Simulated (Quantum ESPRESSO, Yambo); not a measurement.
# Quasiparticle gap of RbBr (Fm-3m) in Yambo, part 2 of 2

Wanted: ground state, empty states, screening and self-energy for RbBr (Fm-3m).

Quantum ESPRESSO 7.5 and Yambo 5.3.0; PBE and many-body steps on it, plane waves. Known limits of the many-body steps: not at the basis limit; no spin-orbit coupling.

So far. Step 2 (Ground state): The gap is direct, at Γ. Step 3 (Bands along the symmetry lines): The gap is 4.364 eV, as in the run before at this level.

The database entry behind the starting cell differs from later determinations by our own check (about 0.5 % short), so it need not match the best structure at ambient conditions.

**4. Empty states on the mesh, 4×4×4 mesh, 149 bands**

Level of this step: DFT, PBE, plane waves, norm-conserving pseudopotentials (Quantum ESPRESSO).

The sums over transitions need many empty states on a uniform mesh; this step solves for them.

The input, pw.in:

```
&control
  calculation = 'nscf'
  prefix = 'x'
  outdir = 'o'
  pseudo_dir = 'pseudo'
/
&system
  ibrav = 0
  nat = 2
  ntyp = 2
  ecutwfc = 76.0
  nbnd = 149
  force_symmorphic = .true.
/
&electrons
  conv_thr = 1e-9
  electron_maxstep = 80
  diago_full_acc = .true.
  diago_thr_init = 5e-6
/
ATOMIC_SPECIES
  Rb 85.468 Rb.upf
  Br 79.904 Br.upf
CELL_PARAMETERS angstrom
  0.0000000000 3.4270000000 3.4270000000
  3.4270000000 0.0000000000 3.4270000000
  3.4270000000 3.4270000000 -0.0000000000
ATOMIC_POSITIONS crystal
  Rb 0.0000000000 0.0000000000 0.0000000000
  Br 0.5000000000 0.5000000000 0.5000000000
K_POINTS automatic
  4 4 4 0 0 0
```

Launch:

```bash
$ OMP_NUM_THREADS=1 mpirun -n 4 pw.x -nk 4 -in pw.in > pw.out
```

What it wrote:

```text
[banner, memory and clock lines left out]
Program PWSCF v.7.5 starts

     Atomic positions and unit cell read from directory:
     o/x.save/

     Message from routine setup:
     using ibrav=0 with symmetry is DISCOURAGED, use correct ibrav instead

     G-vector sticks info

     bravais-lattice index     =            0
     lattice parameter (alat)  =       9.1586  a.u.
     unit-cell volume          =     543.2114 (a.u.)^3
     number of atoms/cell      =            2
     number of atomic types    =            2
     number of electrons       =        26.00
     number of Kohn-Sham states=          149
     kinetic-energy cutoff     =      76.0000  Ry
     charge density cutoff     =     304.0000  Ry
     Exchange-correlation= PBE
                           (   1   4   3   4   0   0   0)

     celldm(1)=   9.158576  celldm(2)=   0.000000  celldm(3)=   0.000000
     celldm(4)=   0.000000  celldm(5)=   0.000000  celldm(6)=   0.000000

     crystal axes: (cart. coord. in units of alat)
               a(1) = (   0.000000   0.707107   0.707107 )
               a(2) = (   0.707107   0.000000   0.707107 )
               a(3) = (   0.707107   0.707107  -0.000000 )

     reciprocal axes: (cart. coord. in units 2 pi/alat)
               b(1) = ( -0.707107  0.707107  0.707107 )
               b(2) = (  0.707107 -0.707107  0.707107 )
               b(3) = (  0.707107  0.707107 -0.707107 )
     Pseudo is Norm-conserving + core correction, Zval =  9.0
     Generated using ONCVPSP code by D. R. Hamann
     Using radial grid of 2308 points,  6 beta functions with:
     Pseudo is Norm-conserving + core correction, Zval = 17.0
     Generated using ONCVPSP code by D. R. Hamann
     Using radial grid of 1098 points,  6 beta functions with:
     Rb                9.00    85.46800     Rb( 1.00)
     Br               17.00    79.90400     Br( 1.00)

     48 Sym. Ops., with inversion, found

   Cartesian axes

     site n.     atom                  positions (alat units)
         1        Rb     tau(   1) = (   0.0000000   0.0000000   0.0000000  )
         2        Br     tau(   2) = (   0.7071068   0.7071068   0.7071068  )

     number of k points=     8
                       cart. coord. in units 2pi/alat
        k(    1) = (   0.0000000   0.0000000   0.0000000), wk =   0.0312500
        k(    2) = (   0.1767767   0.1767767  -0.1767767), wk =   0.2500000
        k(    3) = (  -0.3535534  -0.3535534   0.3535534), wk =   0.1250000
[...]
k(    7) = (  -0.7071068   0.0000000   0.0000000), wk =   0.0937500
        k(    8) = (  -0.7071068   0.3535534   0.0000000), wk =   0.1875000

     Dense  grid:    48671 G-vectors     FFT dimensions: (  54,  54,  54)

     The potential is recalculated from file :
     o/x.save/charge-density

     Starting wfcs are   14 randomized atomic wfcs +  135 random wfcs

     Band Structure Calculation

     End of band structure calculation

          k = 0.0000 0.0000 0.0000 (  5985 PWs)   bands (ev):

   -55.9826 -55.9826 -55.9807 -55.9807 -55.9807 -22.2901 -10.0526  -6.3615
    -6.3615  -6.3615   2.1322   2.1322   2.1322   6.4965   9.4189   9.4189
     9.4189  10.3081  10.3081  13.1143  17.9700  17.9700  17.9700  18.2752
[...]
[... 7 further rows ...]
[...]
76.5932  76.5932  78.0579  80.6448  80.6448

          k = 0.1768 0.1768-0.1768 (  6072 PWs)   bands (ev):

[...]
[... 7 further rows ...]
[...]
79.2253  79.2253  79.5248  79.5248  80.3941

          k =-0.3536-0.3536 0.3536 (  6116 PWs)   bands (ev):

[...]
46.1279  46.1888  46.2049  49.0310  49.9487  51.7198  51.7198  52.7416
     [... 7 further rows ...]
    76.8483  77.0180  77.0180  77.8113  77.8341  77.8341  78.0239  78.7342
    78.7342  79.2313  79.2313  80.0210  80.7667

          k = 0.3536 0.0000 0.0000 (  6102 PWs)   bands (ev):

     [... further k-points ...]

     highest occupied, lowest unoccupied level (ev):     2.1322    6.4965

     XML data file, pseudopotentials, collected wavefunctions
```

Elapsed: 19 s, on 4 MPI ranks of Arm Neoverse V1, shared host; peak memory 0.53 GiB; 75 s of CPU time.

This step gave:

```
gap                                                           : 4.364 eV
k of the valence top                                          : 0, 0, 0
k of the conduction bottom                                    : 0, 0, 0
least direct gap                                              : 4.364 eV
k points computed                                             : 8
lowest point of the top converged band, above the valence top : 78.2619 eV
```

On this mesh the gap is 4.364 eV.

**5. Conversion and set-up**

This step: Yambo 5.3.0; conversion and set-up on PBE, plane waves, norm-conserving pseudopotentials.

The states are converted to the many-body program's format and the q mesh is built.

Launch:

```bash
$ (cd o/x.save; p2y > p2y.log; mv SAVE ../..); yambo > setup.log
```

What it wrote:

```text
 Yambo, version 5.3.0

 [02] CORE Variables Setup
 =========================

  [02.01] Unit cells
  ==================

  Cell kind             :  FCC
  Atoms in the cell     :  Rb  Br
  number of Rb atoms    :  1
  number of Br atoms    :  1

  List of atomic masses
  Mass of Rb    :  85.46800
  Mass of Br    :  79.90400

  List of atomic coordinates    : [cc]
  Rb1       :  0.000000  0.000000  0.000000  order 1
  Br1       :  6.476091  6.476091  6.476091  order 2

  Alat factors          :  6.476091  6.476091  6.476091 [a.u.]
  Direct lattice volume :  543.2114 [a.u.]
  Direct lattice vectors:  A[ 1 ]  A[ 2 ]  A[ 3 ]
   A[ 1 ]:  0.000000  1.000000  1.000000  [iru]
   0.000000  6.476091  6.476091  [cc]
   A[ 2 ]:  1.000000  0.000000  1.000000  [iru]
   6.476091  0.000000  6.476091  [cc]
   A[ 3 ]:  1.000000  1.000000 -0.000000  [iru]
   6.476091  6.476091 -0.000000  [cc]

  Recip. lattice volume :  0.456637 [a.u.]
  Recip. lattice vectors:  B[ 1 ]  B[ 2 ]  B[ 3 ]
   B[ 1 ]: -0.500000  0.500000  0.500000  [iku]
  -0.485106  0.485106  0.485106  [cc]
   B[ 2 ]:  0.500000 -0.500000  0.500000  [iku]
   0.485106 -0.485106  0.485106  [cc]
   B[ 3 ]:  0.500000  0.500000 -0.500000  [iku]
   0.485106  0.485106 -0.485106  [cc]

  [02.02] Symmetries
  ==================

  Inversion symmetry    : yes
  Spatial inversion     : yes
  Inversion index       :  25
  K-space Time-reversal : no
  Magnetic symmetries   : no
  Group table correct   : yes
  Symmetries units      :  [cc]

   [S  1]:   1.0000      0.27213E-16  0.27213E-16  0.27213E-16   1.0000     -0.27213E-16 -0.27213E-16 -0.27213E-16   1.0000
   [S  2]:  -1.0000     -0.27213E-16  0.27213E-16 -0.27213E-16  -1.0000     -0.27213E-16  0.27213E-16  0.27213E-16   1.0000
   [S  3]:  -1.0000      0.27213E-16 -0.27213E-16 -0.27213E-16   1.0000      0.27213E-16  0.27213E-16 -0.27213E-16  -1.0000
[...]
[... 36 further rows ...]
   [S 47]:  0.27213E-16   1.0000     -0.27213E-16 -0.27213E-16  0.27213E-16  -1.0000       1.0000     -0.27213E-16  0.27213E-16
   [S 48]:  0.27213E-16  -1.0000      0.27213E-16 -0.27213E-16 -0.27213E-16   1.0000       1.0000      0.27213E-16 -0.27213E-16

  [02.03] Reciprocal space
  ========================

  nG shells         :   433
  nG charge         :   48671
  nG WFs            :   7290
  nC WFs            :   6116
  G-vecs. in first 43 shells:  [ Number ]
     1    9   15   27   51   59   65   89  113
    137   169   181   229   259   283   307   331   339
    387   411   459   531   537   561   609   645   701
[...]
1139  1211  1243  1291  1363  1411  1459
  ...
  Shell energy in first 43 shells:  [ mHa ]
[...]
6000.87      6118.53      6589.19      6942.18      7530.50      7883.49      8001.16      8471.81      8824.80
[...]
K/Q-points units:
  rlu = crystal or reduced units; cc = cartesian coordinates; iku = interal k-units

  K [1]          [rlu]:  0.000000  0.000000  0.000000
         WF components:   5985
  K [2]          [rlu]: -0.81030E-17 -0.81030E-17  0.25000
         WF components:   6072
  K [3]          [rlu]:  0.16206E-16  0.16206E-16 -0.50000
         WF components:   6116
  K [4]          [rlu]:  0.32852E-17  0.25000      0.25000
         WF components:   6102
  K [5]          [rlu]:  0.23457E-16  0.25000     -0.50000
         WF components:   6070
  [... 2 further k-points ...]
  K [8]          [rlu]:  0.250000 -0.500000 -0.250000
         WF components:   6032

  [02.05] Energies & Occupations
  ==============================

  [X] === General ===
  [X] Electronic Temperature                        :  0.000000  0.000000 [eV K]
  [X] Bosonic    Temperature                        :  0.000000  0.000000 [eV K]
  [X] Finite Temperature mode                       : no
  [X] El. density                                   :  0.32300E+24 [cm-3]
  [X] Fermi Level                                   :  2.132238 [eV]

  [X] === Gaps and Widths ===
  [X] Conduction Band Min                           :  4.364251 [eV]
  [X] Valence Band Max                              :  0.000000 [eV]
  [X] Filled Bands                                  :  13
  [X] Empty Bands                                   :   14  149
  [X] Direct Gap                                    :  4.364251 [eV]
  [X] Direct Gap localized at k                     :  1
  [X] Indirect Gap                                  :  4.364251 [eV]
  [X] Indirect Gap between kpts                     :  1  1
  [X] Last valence band width                       :  0.354275 [eV]
  [X] 1st conduction band width                     :  2.722711 [eV]

  E @ K [1]:  [eV]
  -58.11487 -58.11487 -58.11291 -58.11291 -58.11291 -24.42232 -12.18480  -8.49377
   -8.4938      -8.4938     -0.38287E-09 -0.32170E-09   0.0000       4.3643       7.2866       7.2866
    7.28663   8.17591   8.17591  10.98203  15.83781  15.83781  15.83781  16.14291
[...]
occ @ K [1]
[...]
E @ K [2]:  [eV]
[...]
occ @ K [2]
[...]
E @ K [3]:  [eV]
[...]
occ @ K [3]
[...]
E @ K [4]:  [eV]
[...]
occ @ K [4]
[...]
E @ K [5]:  [eV]
[...]
occ @ K [5]
[...]
[... 2 further k-points ...]
  E @ K [8]:  [eV]
[...]
occ @ K [8]
[...]
0.000000  0.000000  0.000000  0.000000  0.000000  0.000000  0.000000  0.000000
   0.000000  0.000000  0.000000  0.000000  0.000000  0.000000  0.000000  0.000000

 [03] Transferred momenta grid and indexing
 ==========================================

 IBZ Q-points                                      :   8
 BZ  Q-points                                      :   64

 K/Q-points units:
 rlu = crystal or reduced units; cc = cartesian coordinates; iku = interal k-units

 Q [1]          [rlu]:  0.000000  0.000000  0.000000
 Q [2]          [rlu]:  0.20505E-16 -0.72508E-17  0.25000
 Q [3]          [rlu]: -0.41010E-16  0.14502E-16 -0.50000
[...]
Q [7]          [rlu]: -0.63786E-16 -0.50000     -0.50000
 Q [8]          [rlu]:  0.250000 -0.500000 -0.250000

  [03.01] X indexes
  =================

   [03.01.01] Sigma indexes
   ========================

 [06] Game Over & Game summary
```

**6. Screening and self-energy, 4×4×4 mesh, 149 bands, screening to 156.5 eV**

G0W0 replaces the xc potential by the self-energy, built once from these orbitals. Only a window of levels is corrected, while the sums run over the empty bands that the input names.

This step: G0W0 on PBE, plane waves, norm-conserving pseudopotentials.

The input, gw1.in:

```
HF_and_locXC
gw0
dyson
ppa
em1d
rim_cut
RandQpts= 1000000
RandGvec= 1 RL
EXXRLvcs= 76 Ry
VXCRLvcs= 304 Ry
Chimod= "HARTREE"
% BndsRnXp
 1 | 149 |
%
NGsBlkXp= 11.5 Ry
% LongDrXp
 1 | 1 | 1 |
%
% GbndRnge
 1 | 149 |
%
DysSolver= "n"
ExtendOut
PPAPntXp= 27.21138 eV
% QPkrange
 1 | 1 | 12 | 15 |
%
```

Launch:

```bash
$ OMP_NUM_THREADS=1 mpirun -n 4 yambo -F gw1.in -J gw1 -C gw1 > gw1.log
```

What it wrote:

```text
 Yambo, version 5.3.0

 [02] CORE Variables Setup
 =========================

  [... cell, symmetries and grids as in the set-up ...]

  [02.05] Energies & Occupations
  ==============================

  [X] === General ===
  [X] Electronic Temperature                        :  0.000000  0.000000 [eV K]
  [X] Bosonic    Temperature                        :  0.000000  0.000000 [eV K]
  [X] Finite Temperature mode                       : no
  [X] El. density                                   :  0.32300E+24 [cm-3]
  [X] Fermi Level                                   :  2.132238 [eV]

  [X] === Gaps and Widths ===
  [X] Conduction Band Min                           :  4.364251 [eV]
  [X] Valence Band Max                              :  0.000000 [eV]
  [X] Filled Bands                                  :  13
  [X] Empty Bands                                   :   14  149
  [X] Direct Gap                                    :  4.364251 [eV]
  [X] Direct Gap localized at k                     :  1
  [X] Indirect Gap                                  :  4.364251 [eV]
  [X] Indirect Gap between kpts                     :  1  1
  [X] Last valence band width                       :  0.354275 [eV]
  [X] 1st conduction band width                     :  2.722711 [eV]

 [03] Transferred momenta grid and indexing
 ==========================================

 IBZ Q-points                                      :   8
 BZ  Q-points                                      :   64

 K/Q-points units:
 rlu = crystal or reduced units; cc = cartesian coordinates; iku = interal k-units

 Q [1]          [rlu]:  0.000000  0.000000  0.000000
 Q [2]          [rlu]:  0.20505E-16 -0.72508E-17  0.25000
 Q [3]          [rlu]: -0.41010E-16  0.14502E-16 -0.50000
 Q [4]          [rlu]:  0.31893E-16  0.25000      0.25000
 Q [5]          [rlu]:  0.34809E-16  0.25000      0.50000
 Q [6]          [rlu]:  0.99473E-16  0.25000     -0.25000
 Q [7]          [rlu]: -0.63786E-16 -0.50000     -0.50000
 Q [8]          [rlu]:  0.250000 -0.500000 -0.250000

 [04] Coloumb potential Random Integration (RIM)
 ===============================================

  [04.01] RIM initialization
  ==========================

  * Diagonal components only detected *

  8 x (sBL volume)        :  0.057080 [a.u.]
  sBZ random points       :  1000000
  Points outside the sBZ  :   7968281
  RL volume               :  0.456637 [a.u.]
  Integrated volume       :  0.458454 [a.u.]

  [04.02] RIM integrals
  =====================

  Gamma point sphere radius             :  0.069841 [a.u.]
  Points outside the sphere             :   800476
  [Int_sBZ(q=0) 1/q^2]*(Vol_sBZ)^(-1/3) =:  7.776341
                                 should be <:  7.795600

  Summary of Coulomb integrals for non-metallic bands |Q|[au] RIM/Bare

  Q [1] 0.100000E-4 0.997530 * Q [2] 0.210057 1.069186
  Q [4] 0.242553 1.068537 * Q [6] 0.343022 1.029949
  Q [5] 0.402229 1.023412 * Q [3] 0.420114 1.020404
  Q [7] 0.485106 1.016961 * Q [8] 0.542365 1.013888

 [05] Dipoles
 ============

  [05.01] Setup: observables and procedures
  =========================================

 [06] Dynamic Dielectric Matrix (PPA)
 ====================================

 [WR./gw1//ndb.pp]---------------------------------------------------------------
  Brillouin Zone Q/K grids (IBZ/BZ)                :    8   64    8   64
  RL vectors                                       :   7343 [WF]
  Coulomb cutoff potential                         : none
  Electronic Temperature                           :  0.000000 [K]
  Bosonic    Temperature                           :  0.000000 [K]
  PPA    diel. fun.  energies                      : Perdew, Burke & Ernzerhof(X)+Perdew, Burke & Ernzerhof(C)
  wavefunctions                                    : Perdew, Burke & Ernzerhof(X)+Perdew, Burke & Ernzerhof(C)
  Global Gauge                                     : length
  X matrix size                                    :   387
  X band range                                     :    1  149
  X e/h energy range                               : -1.000000 -1.000000 [eV]
  X Time ordering                                  : R
  X Hxc Kernel                                     : HARTREE
  X Drude frequency                                :  0.000000  0.000000
  X poles                                          :  100.0000 [o/o]
  RL vectors in the sum                            :   7343
  [r,Vnl] included                                 : yes
  Field direction                                  :  0.577350E-5  0.577350E-5  0.577350E-5
  BZ energy Double Grid                            : no
  BZ energy DbGd points                            : 0
  BZ Q point size factor                           : -1.000000
  X Optical Averaged directions                    : none

 [07] Local Exchange-Correlation + Non-Local Fock
 ================================================

 [VXC] Plane waves :   48671
 [EXS] Plane waves :   6081

 QP @ state[ 1 ] K range:  1  1
 QP @ state[ 1 ] b range:  12  15

 [xc] Functional : Perdew, Burke & Ernzerhof(X)+Perdew, Burke & Ernzerhof(C)
 [xc] LIBXC used to calculate xc functional
  PP Number of Atomic Species                      :  2
  NLCC RL compoments                               :   48671
  PP Number of Atomic Species                      :  2
  NLCC RL compoments                               :   48671

 [xc] E_xc :  -16.27496 [Ha]
      E_xc :  -32.54992 [Ry]

  Local XC kind (lXC) : Perdew, Burke & Ernzerhof(X)+Perdew, Burke & Ernzerhof(C)
  Non-Local XC kind (nlXC) : Hartree-Fock

  Corrections @ K [1] :  [eV]
 <12|nlXC|12> = -19.41605  0.35782E-17 <12|lXC|12> = -14.22687 -0.94408E-16
 <13|nlXC|13> = -19.41610  0.62967E-17 <13|lXC|13> = -14.22687  0.37763E-15
 <14|nlXC|14> = -3.641019 -0.10599E-18 <14|lXC|14> = -6.942251 -0.14162E-15
 <15|nlXC|15> = -3.253865 -0.42201E-18 <15|lXC|15> = -7.444604 -0.13764E-22

 [08] Dyson equation: Newton solver
 ==================================

  [08.01] G0W0 (W PPA)
  ====================

  [  GW  ] Bands range     :    1  149
  [GW/PPA] G damping       :  0.100000 [eV]

  QP @ state[ 1 ] K range:  1  1
  QP @ state[ 1 ] b range:  12  15

   Sc/G bands                                       :    1  149
   Sc/G damping                                     :  0.100000 ev
   Sc bands terminator                              : no
   Sx RL components                                 :   6081

   QP @ state[ 1 ] K range                          :  1  1
   QP @ state[ 1 ] b range                          :  12  15
   GF energies kind                                 : Perdew, Burke & Ernzerhof(X)+Perdew, Burke & Ernzerhof(C)
   GF WF`s kind                                     : Perdew, Burke & Ernzerhof(X)+Perdew, Burke & Ernzerhof(C)
   Xs energies kind                                 : Perdew, Burke & Ernzerhof(X)+Perdew, Burke & Ernzerhof(C)
   Xs WF`s kind                                     : Perdew, Burke & Ernzerhof(X)+Perdew, Burke & Ernzerhof(C)

 [11] Game Over & Game summary
```

This step gave:

| Item | Value |
| --- | --- |
| G0W0 gap on the points computed | 7.531 eV |
| starting gap on the mesh | 4.364 eV |
| k of the valence top | 0, 0, 0 |
| k of the conduction bottom | 0, 0, 0 |
| least direct G0W0 gap on the computed points | 7.531 eV |
| Z at the valence top | 0.8263 |
| Z at the conduction bottom | 0.8767 |

The gap on the mesh goes from 4.36 eV to 7.53 eV, a correction of +3.17 eV.

Limits: finite bands, cutoff and mesh; no spin-orbit coupling. v1 is the top filled band, c1 the lowest empty one. The levels before and after the correction (eV, zero at the valence-band top of each column):

|  | conduction bottom | valence top |
| --- | --- | --- |
| Kohn-Sham | 4.36 | 0.00 |
| G0W0 | 7.53 | 0.00 |

```csv
,level,energy (eV)
Kohn-Sham,Γ v2-v1,0.000
Kohn-Sham,Γ c1,4.364
Kohn-Sham,Γ c2,7.287
G0W0,Γ v2-v1,0.000
G0W0,Γ c1,7.531
G0W0,Γ c2,11.092
```

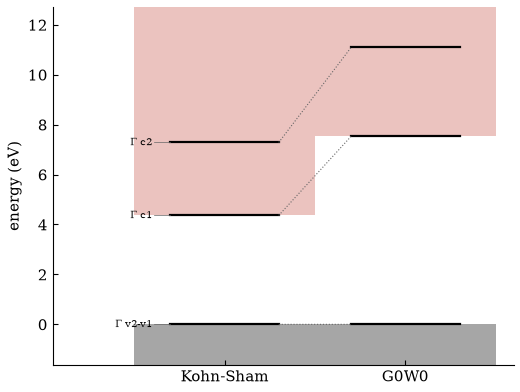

Levels before and after the correction. Shaded: valence and conduction bands.

**7. Where the time went**

Times are wall times on the hardware named with each run, good to a factor of about two.

```csv
step,time,memory (GiB)
ground state,13 s,0.33
bands along the symmetry lines,12 s,0.27
empty states on the mesh,19 s,0.53
```

**8. Results**

```
PBE gap              : 4.36 eV, direct
G0W0 gap on the mesh : 7.53 eV
GW settings          : 4×4×4 mesh, 149 bands, screening to 156.5 eV, Godby-Needs plasmon pole
known limits         : not at the basis limit; no spin-orbit coupling
```

In words: G0W0 moves the gap on the mesh from 4.36 eV to 7.53 eV (+3.17 eV), with Z of 0.83 and 0.88 at the edges. Only 1 of the mesh's irreducible points was corrected, so a valley elsewhere could overtake. The dearest step here is «screening and self-energy». Bands and cutoff are finite, so the gap is not at the basis limit. The miss can reach some tenths of an eV and take either sign; the mesh is an error of its own. In the G0W0 run levels were corrected at 1 k point alone, so a gap called «on the mesh» is the least over those, and an edge elsewhere would be missed. The many-body steps are scalar-relativistic: spin-orbit coupling is not in them.

[Paths, hosts, dates, memory and timing lines, banners, echoed tables and standing remarks are left out of the program output.]

[Logs are printed without paths, hosts, clocks, repeated set-up lines and the standing remarks that a program may print on its own settings, such as how far it seeks lower states.]

[Runs of the session that timed out or met a known fault of the program may be left out.]

[Hosts, paths, dates, database ids (printed as entryN), source tags and the programs' standing remarks are cut or masked in the printed files.]
